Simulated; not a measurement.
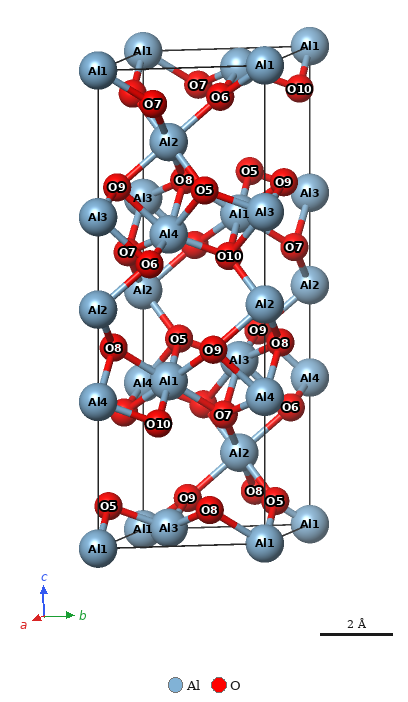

Fig. 1: The input geometry (ball-and-stick view of the cell 3 times as large as that of the calculation, set on its symmetry axes, seen slightly off an axis; atoms are numbered from 1 in the order of the input). Near neighbours in the crystal (not all of them lie inside the picture): Al has 6 O at 1.83 to 2.00 Å; O has 4 Al at 1.83 to 2.00 Å.

Al₂O₃: single-point calculation

The run: single-point calculation of Al₂O₃ (10 atoms in the cell). Method and program: DFT r2SCAN, scalar-relativistic, plane waves, PAW; levels and slopes on a dense k mesh at the converged density, no spin polarisation.

The structure derives from a Materials Project entry. Figures and captions count atoms from 1; the log counts them from 0 in places.

Input:
```yaml
crystal:
  lattice:
    - [2.39880001, 1.38494783, 4.4627087]
    - [-2.39880001, 1.38494783, 4.4627087]
    - [0.0, -2.76989567, 4.4627087]
  atoms:
    - { symbol: Al, position: [0.0, 0.0, 0.0] }
    - { symbol: Al, position: [0.5, 0.5, 0.5] }
    - { symbol: Al, position: [0.30680185, 0.30680185, 0.30680185] }
    - { symbol: Al, position: [0.69319815, 0.69319815, 0.69319815] }
    - { symbol: O, position: [0.89202748, 0.60396229, 0.27963853] }
    - { symbol: O, position: [0.72036147, 0.10797252, 0.39603771] }
    - { symbol: O, position: [0.39603771, 0.72036147, 0.10797252] }
    - { symbol: O, position: [0.60396229, 0.27963853, 0.89202748] }
    - { symbol: O, position: [0.27963853, 0.89202748, 0.60396229] }
    - { symbol: O, position: [0.10797252, 0.39603771, 0.72036147] }
basis:
  ecutwfc: 500
kpoints:
  mp_grid: { grid: [12, 12, 12] }
hamiltonian:
  xc: r2scan
  pseudopotentials: { kind: paw }
scf:
  occupations: { method: gaussian, width: 0.05 }
output:
  forces: true
  eigenvalues: true
  eigenstates:
    nscf_kmesh: { grid: [12, 12, 12] }
    top_band: c6
    de_dk: true
    localisation: true
  stress: true
checkpoint:
  write: ck
  compress: false
  write_wavefunctions: false
  write_every: 100000
```

Run on 4 threads of Arm Neoverse N1, 98 GiB of memory available, shared host.

Command:
```bash
dft run input.yaml --threads 4 --pin off --max-ram 9216MiB --backend cpu --events-out ev --progress --plain --runs-dir out
```

Log:
```
Engine: dft, aarch64-unknown-linux-gnu
Pseudopotentials: kind: paw
Pseudopotential: Al, paw, valence charge 3, recommended cutoff 500 eV (meta_gga), Al.paw
Pseudopotential: O, paw, valence charge 6, recommended cutoff 500 eV (meta_gga), O.paw
Functional definition: r2SCAN
  parameter k0 = 0.174
  parameter k1 = 0.065
  parameter a1 = 4.9479
  exchange = r2scan_x(k0 = k0, k1 = k1, a1 = a1)
  correlation = r2scan_c
Crystal: 10 atoms, lattice volume = 88.956 Å³
Basis set: ecut = 500 eV, 2237 PW (Γ), exchange–correlation on 160×160×160 points (64 copies of the dense FFT grid, shifted against one another)
Bands: 34, of which v1, the nominal top of the filled ones, is band 24 counted from 1 (23 counted from 0)
Symmetry: 6 space group operations
Space group: R-3 (ITA 148), of the structure as read, at distance tolerance 4.5e-5 Å
k-points: 294 of 1728
Non-local potential: Al, projectors of the file, l = 0: 2, l = 1: 2, l = 2: 1
Non-local potential: O, projectors of the file, l = 0: 2, l = 1: 2, l = 2: 1
PAW form: soft (Blöchl's): semilocal exchange-correlation on the pseudo side does not see the compensation charge
PAW frozen core: Al, regenerated for the run's functional (the file was generated under x = pbe(κ = 0.804, μ = 0.2195149727645171), c = pbe(β = 0.06672455060314922))
PAW frozen core: O, regenerated for the run's functional (the file was generated under x = pbe(κ = 0.804, μ = 0.2195149727645171), c = pbe(β = 0.06672455060314922))
PAW one-centre angular grid: Al, 302 points (default); XC on 160 Gauss nodes
PAW one-centre angular grid: O, 302 points (default); XC on 160 Gauss nodes
Initial density: superposition of atomic densities (neutral atoms: chi_scale 0, normalization atom), corrected by the library's trained network
Initial wavefunctions: pseudopotential atomic-orbital guess
Functional: x = r2scan, c = r2scan; τ floored in thin density (d = 2e-4 eV/Å³)
SCF iter   1: F=—  HF=-5589.296080 eV  |F-HF|=—  |Δ(HF+E_count)|=         —  Δρ=8.10e-3  dr2=5.65e-2  dr2_τ=6.40e-1  ethr=1.77e-3  ⟨swp⟩=8.3  Hψ=58597  notcnv=0  defer=168
preconditioner: auto → Resta (q_TF=auto, 2.462 Å⁻¹)  ε∞=3.1  [insulator: Δε(μ)=6.865 eV  Ē_g=18.789 eV  σ=0.050 eV  W_gap=1.00  n_scr=20 (ndim 8)  ℏωp=27.3 eV  f_vac=0.004  D(μ)=0.00/eV (n_scr^D=0)  ε∞_Penn≈3.1]
SCF iter   2: F=—  HF=-5589.842348 eV  |F-HF|=—  |Δ(HF+E_count)|=   5.46e-1  Δρ=5.86e-3  dr2=2.45e-2  dr2_τ=1.02e-3  ethr=1.18e-4  ⟨swp⟩=3.0  Hψ=23016  notcnv=0  defer=1125
SCF iter   3: F=—  HF=-5589.839317 eV  |F-HF|=—  |Δ(HF+E_count)|=   3.03e-3  Δρ=2.27e-3  dr2=3.72e-3  dr2_τ=2.39e-4  ethr=5.10e-5  ⟨swp⟩=2.2  Hψ=16337  notcnv=0  defer=1125
SCF iter   4: F=—  HF=-5589.838844 eV  |F-HF|=—  |Δ(HF+E_count)|=   4.73e-4  Δρ=6.40e-4  dr2=3.68e-4  dr2_τ=4.85e-5  ethr=7.75e-6  ⟨swp⟩=2.0  Hψ=16052  notcnv=0  defer=1125
SCF iter   5: F=—  HF=-5589.838777 eV  |F-HF|=—  |Δ(HF+E_count)|=   6.68e-5  Δρ=2.28e-4  dr2=4.94e-5  dr2_τ=9.26e-7  ethr=7.67e-7  ⟨swp⟩=2.6  Hψ=16165  notcnv=0  defer=1125
SCF iter   6: F=—  HF=-5589.838769 eV  |F-HF|=—  |Δ(HF+E_count)|=   7.84e-6  Δρ=5.84e-5  dr2=3.29e-6  dr2_τ=5.59e-8  ethr=1.03e-7  ⟨swp⟩=2.4  Hψ=15584  notcnv=0  defer=1125
SCF iter   7: F=—  HF=-5589.838769 eV  |F-HF|=—  |Δ(HF+E_count)|=   6.82e-7  Δρ=8.33e-6  dr2=6.76e-8  dr2_τ=1.69e-9  ethr=6.85e-9  ⟨swp⟩=2.1  Hψ=14386  notcnv=0  defer=1125
SCF iter   8: F=—  HF=-5589.838769 eV  |F-HF|=—  |Δ(HF+E_count)|=   1.57e-8  Δρ=6.77e-7  dr2=2.46e-10  dr2_τ=3.97e-11  ethr=1.41e-10  ⟨swp⟩=2.0  Hψ=15442  notcnv=0  defer=1125
SCF iter   9: F=—  HF=-5589.838769 eV  |F-HF|=—  |Δ(HF+E_count)|=  2.55e-11  Δρ=1.24e-7  dr2=1.21e-11  dr2_τ=4.35e-13  ethr=1.00e-12  ⟨swp⟩=2.0  Hψ=15466  notcnv=0  defer=1125
SCF iter  10: F=-5589.838769 eV  HF=-5589.838769 eV  |F-HF|=0.00e0  |Δ(HF+E_count)|=    0.00e0  Δρ=1.77e-8  dr2=2.41e-13  dr2_τ=2.29e-14  ethr=1.00e-12  ⟨swp⟩=13.0  Hψ=51893  notcnv=0
SCF 1 converged in 10 iterations: F = -5589.838769 eV  dr2 = 2.41e-13
  greatest PAW one-centre occupation: 0.867 electrons in one spin orbital (limit 2), on the O atom at site 9 (counted from 0), in its partial waves of l = 0
```

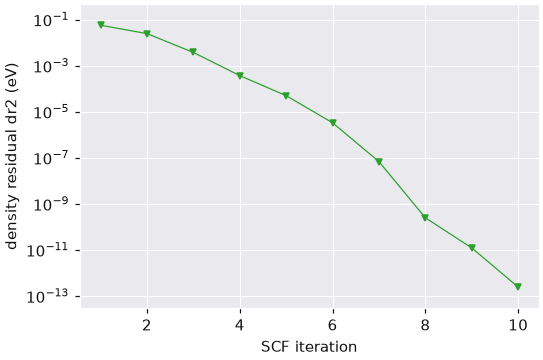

Fig. 2: Convergence of the self-consistent field: density residual dr2 against the SCF iteration. The residual falls at every step.

```
NSCF: frozen V_eff on 294 k-points
SCF converged after 10 iterations
Free energy (F): -5589.838769 eV
Harris-Foulkes:  -5589.838769 eV  (|F-HF|=0.00e0)
Internal energy: -5589.838769 eV  (E = F + TS)
E sigma→0 (E₀):  -5589.838769 eV
Fermi energy:    10.031060 eV
--- Per-component energies (eV) ---
  E_band       = 0.449028
  E_kinetic    = 1192.756447
  E_local      = -2152.411878  (includes V_loc(G=0)·N_el)
  E_nonlocal   = 318.469099
  E_hartree    = 806.959217
  E_xc         = -601.326765
  E_vxc        = -779.216948  (∫ρ·V_xc dr)
  E_paw        = -2856.488867  (= ΣΔE_a)
  E_vpaw       = -240.596991  (= ΣTr[D̂ρ^β])
  E_aug_tail   = 0.006328  (compensation charges beyond the density's cutoff)
  E_vtau       = 47.524521  (kinetic-family band-sum trace: ∫τ·v_τ [+ j·A + Jᵃ·Aᵃ] dr)
  E_ewald      = -2297.370272
  E_core_change = -0.432078  (= ΣΔE_core)
  E_smearing   = -0.000000  (= −TS)
  E_closure    = -0.000000  (closes the sum)
  Σ components = -5589.838769   (vs F -5589.838769, Δ=0.00e0)
--- Forces (eV/Å), atoms counted from 1 ---
  atom   1  Al     0.00000000     0.00000000    -0.00000000
  atom   2  Al    -0.00000000     0.00000000     0.00000000
  atom   3  Al    -0.00000000     0.00000000    -0.01702250
  atom   4  Al     0.00000000    -0.00000000     0.01702250
  atom   5  O      0.01971668     0.02247636    -0.03138003
  atom   6  O      0.02932343    -0.00583697     0.03138003
  atom   7  O     -0.00960676     0.02831332     0.03138003
  atom   8  O      0.00960676    -0.02831332    -0.03138003
  atom   9  O     -0.02932343     0.00583697    -0.03138003
  atom  10  O     -0.01971668    -0.02247636     0.03138003
  max |Σ_I F_I| component: 3.47e-18 eV/Å
--- Stress (GPa, compression-positive) ---
        0.758938      -0.000015      -0.000000
        0.000015       0.758938      -0.000000
        0.000000      -0.000000       0.848805
  P = ⅓ Tr σ = 0.7889 GPa (7.889 kbar)
--- Band table (eV; the first three rows and the last of 294) ---
  k-point 0: bands = ["-13.5987", "-11.2601", "-10.9292", "-10.9292", "-10.9165", "-10.9165", "-0.0781", "1.0389", "1.4362", "1.4362", "1.7301", "2.0409", "2.0409", "3.4981", "3.7544", "5.1382", "5.1382", "5.5566", "5.5566", "5.7599", "5.7599", "6.5223", "6.5424", "6.5424", "13.4954", "16.5563", "18.5653", "19.2304", "19.3749", "19.3749", "20.1859", "20.4051", "20.4051", "21.0093"]
  k-point 1: bands = ["-13.5643", "-11.2654", "-11.0336", "-11.0061", "-10.8601", "-10.8450", "-0.0579", "0.9874", "1.3106", "1.4077", "1.9470", "2.0025", "2.1803", "3.5921", "3.8789", "5.0227", "5.1004", "5.5224", "5.5661", "5.6872", "5.7219", "6.4324", "6.5259", "6.5444", "13.6589", "16.6694", "18.3548", "19.0731", "19.2959", "19.5408", "19.9480", "20.4206", "20.7613", "20.9110"]
  k-point 2: bands = ["-13.4628", "-11.3330", "-11.1312", "-11.0907", "-10.8330", "-10.7902", "0.0018", "0.8473", "1.2346", "1.3825", "1.8848", "2.3905", "2.4878", "3.8324", "4.1780", "4.7506", "4.9344", "5.3765", "5.4940", "5.5895", "5.6430", "6.2241", "6.4940", "6.5459", "14.0987", "16.9658", "17.9995", "18.7243", "19.0970", "19.4715", "19.9780", "20.3209", "20.7413", "21.1462"]
  k-point 293: bands = ["-13.2010", "-11.8802", "-11.0084", "-11.0084", "-10.8525", "-10.8525", "0.5192", "1.2352", "2.0005", "2.0005", "2.1538", "2.1538", "2.6857", "3.4943", "3.5858", "4.5455", "4.6030", "4.6030", "5.1411", "5.1411", "5.7257", "5.7257", "6.4935", "6.4935", "15.8052", "15.8249", "18.2822", "19.0052", "20.1307", "20.1307", "20.1962", "20.4262", "20.5157", "20.5157"]
--- Fermi surface from the table of eigenstates not read: on its mesh, or on one of the eight of every second point, the electrons fill whole bands (an insulator's do; a metal wants a denser output.eigenstates.nscf_kmesh) ---
```

Results in brief:

```csv
quantity,value
outcome,converged
space group (tolerance 0.01 Å),R-3 (148)
electrons treated,48
free energy,−5589.8388 eV
Fermi energy,10.031 eV
gap on the k-point mesh,6.93 eV
pressure,0.79 GPa
largest force (length of the vector),0.043 eV/Å
wall time,1.9 min (CPU time 7.6 min)
peak memory,1.2 GiB
```
